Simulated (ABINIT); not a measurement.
Related calculations, starting from SnO2 (Cassiterite).

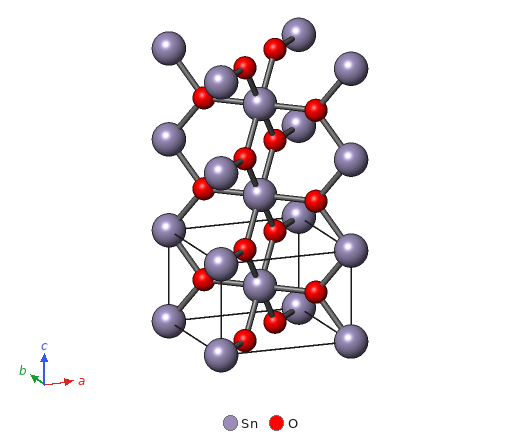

The structure (tin purple, oxygen red). 1×1×3 cells are drawn. Some periodic images of atoms are drawn too.

It takes space group P4_2/mnm (No. 136, tetragonal). The conventional cell has a = 4.738 Å, b = 4.738 Å, c = 3.187 Å, α = 90.00°, β = 90.00°, γ = 90.00°. Nearest to Sn lie 6 O at 2.05 to 2.06 Å. Nearest to O lie 3 Sn at 2.05 to 2.06 Å. Farther neighbours and most contacts between anions are not listed.

```xyz
6
Lattice="4.7380 0.0000 0.0000 0.0000 4.7380 0.0000 0.0000 0.0000 3.1865" Properties=species:S:1:pos:R:3 pbc="T T T"
Sn    0.0000    0.0000    0.0000
Sn    2.3690    2.3690    1.5933
O     1.4550    1.4550    0.0000
O     0.9140    3.8240    1.5933
O     3.2830    3.2830    0.0000
O     3.8240    0.9140    1.5933
```

The cell and positions come from the Crystallography Open Database and are kept as given unless a step says otherwise.

One G0W0 run on PBE (2×2×4 mesh, 145 bands, screening to 106.1 eV, Godby-Needs plasmon pole) corrected all points of the mesh. The rows give the lowest empty level at some of them and its correction, each set counted from its own valence top. Program: ABINIT 10.8.3.

```
              k point  PBE level (eV)  correction (eV)
                    Γ           1.284            1.335
(0.500, 0.000, 0.000)           4.439            1.800
(0.500, 0.500, 0.500)            4.93            1.859
(0.500, 0.000, 0.500)           6.487            2.321
```

Fit the values against the PBE level by a straight line and predict the withheld point, (0.500, 0.000, 0.250) (PBE level = 5.58). How good is the prediction?

Least squares: the means are x = 4.285 and y = 1.829 eV; Σ(x − x̄)(y − ȳ) = 2.581 and Σ(x − x̄)² = 14.3, so the slope is 0.1805.

correction: 1.056 +0.1805 x eV, with an r.m.s. residual of 0.074 eV. It predicts 2.063 eV; the run gave 2.077 eV, a miss of +0.014 eV, 1 % of the range of the series. The miss is well under the scatter of the fit, which is partly luck.

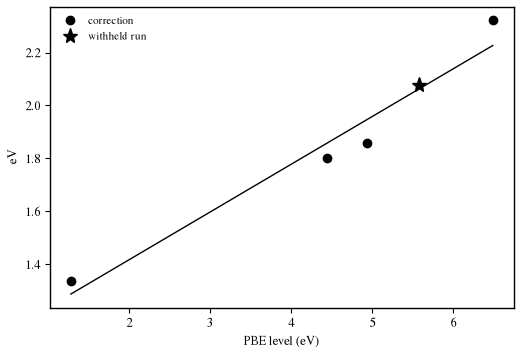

The fit and the withheld run.

A rigid shift has slope zero. Here the lowest empty band is stretched by 18.1 %, and over these points the correction spans 0.99 eV. The scatter about the line shows that the correction follows the character of each state, not its energy alone.

Limits: not at the basis limit; no spin-orbit coupling; coarse k mesh.

Wall times in the study that this comes from, which may hold more runs than are used here (ABINIT, PBE, SnO2, 6 atoms, cutoff 42 Ha), all on 4 MPI ranks of Arm Neoverse V2, shared host:

| run | k-mesh | bands | screening cutoff | frequencies | wall time |
| --- | --- | --- | --- | --- | --- |
| SCF | 4×4×6 | – | – | – | 61 s |
| states at fixed density | 2×2×4 | 159 | – | – | 81 s |
| screening | 2×2×4 | 145 | 3.9 Ha | plasmon pole | 69 s |
| G0W0 self-energy | 2×2×4 | 145 | 3.9 Ha | plasmon pole | 1.7 min |

Each time is that of one step. Some steps read the files of earlier runs, which need not all be listed here.

[Paths, hosts, dates, memory and timing lines, banners, echoed tables and standing remarks are left out of the program output.]

[Logs are printed without paths, hosts, clocks, repeated set-up lines and the standing remarks that a program may print on its own settings, such as how far it seeks lower states.]

[Runs of the session that timed out or met a known fault of the program may be left out.]

[Hosts, paths, dates, database ids (printed as entryN), source tags and the programs' standing remarks are cut or masked in the printed files.]

[G0W0 gaps are taken among the corrected bands and points alone; a level outside them can change the order at an edge.]

[Where the unnamed code stands beside ABINIT at settings called matched, ABINIT's density can come from a denser mesh and the files from another edition; pairs whose starting gaps differed by over 0.03 eV were left out, so agreement reads better than it is.]
